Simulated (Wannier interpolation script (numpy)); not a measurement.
# NbH: spin Hall effect against filling

NbH in the tetragonal space group I4/mmm, with a = 3.214 Å and c = 3.969 Å. The run is a PBE calculation with spin–orbit coupling in Quantum ESPRESSO; Wannier functions (6 × 6 × 6 k-points) carry it to the 102 × 102 × 102 points of the sum, with Fermi occupations at 100 K. Here σ^z_xy means spin along z carried along x by a field along y, in units of (ħ/e) S/cm; papers that use ħ/2e print twice the number. Here x lies along a and z along c.

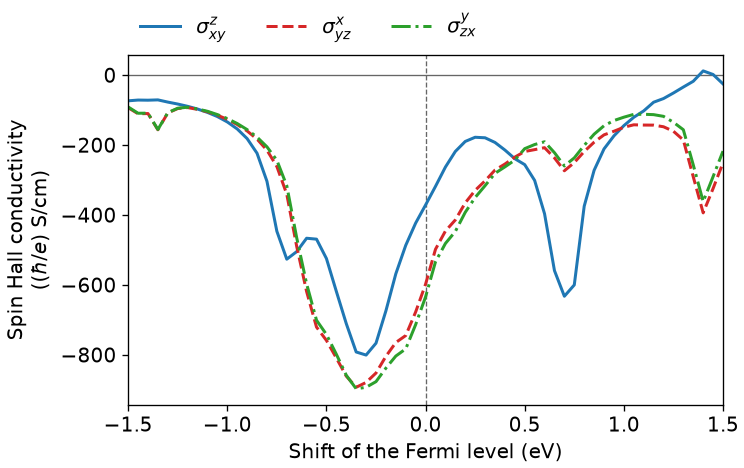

The component σ^z_xy of the neutral crystal, at zero shift, is −371 (ħ/e) S/cm. A shift by up to 0.1 eV either way takes it anywhere between −487 and −263 (ħ/e) S/cm. σ^z_xy changes sign at about +1.40 and +1.45 eV. σ^z_xy lies farthest from zero at −0.30 eV, with −801 (ħ/e) S/cm. The unnamed code, with its own potentials, gives −370 (ħ/e) S/cm for the same cell (σ^z_xy). Small kinks in the curve can come from the finite mesh. The other components shown are σ^x_yz = −598 and σ^y_zx = −634 (ħ/e) S/cm at the Fermi level, so the response depends on how spin and current lie to the crystal axes. Moving along the axis means filling or emptying the same bands, so it only hints at what an alloy would do. Only the intrinsic part is computed, which comes from the bands of the perfect crystal; scattering at impurities adds to it in experiment. The structure is taken as given: this run doesn't tell whether it is the form that the compound takes at room conditions.

Measured cost of this study's runs, whether or not they are used above (PBE, spin-orbit, NbH, 2 atoms, cutoff 761.9 eV), on shared hosts:

| program | run | k-mesh | hardware | wall time |
| --- | --- | --- | --- | --- |
| Quantum ESPRESSO's pw.x | SCF | 9×9×9 | 2 MPI ranks of Arm Neoverse V2 | 25 s |
| Quantum ESPRESSO's pw.x | states at fixed density | 6×6×6 | 2 MPI ranks of Arm Neoverse V2 | 2 min |
| Wannier interpolation script | sums over meshes up to 102×102×102 | 6×6×6 | 2 threads of Arm Neoverse V2 | 52 s |

Each time is that of one step. Some steps read the files of earlier runs, which need not all be listed here.
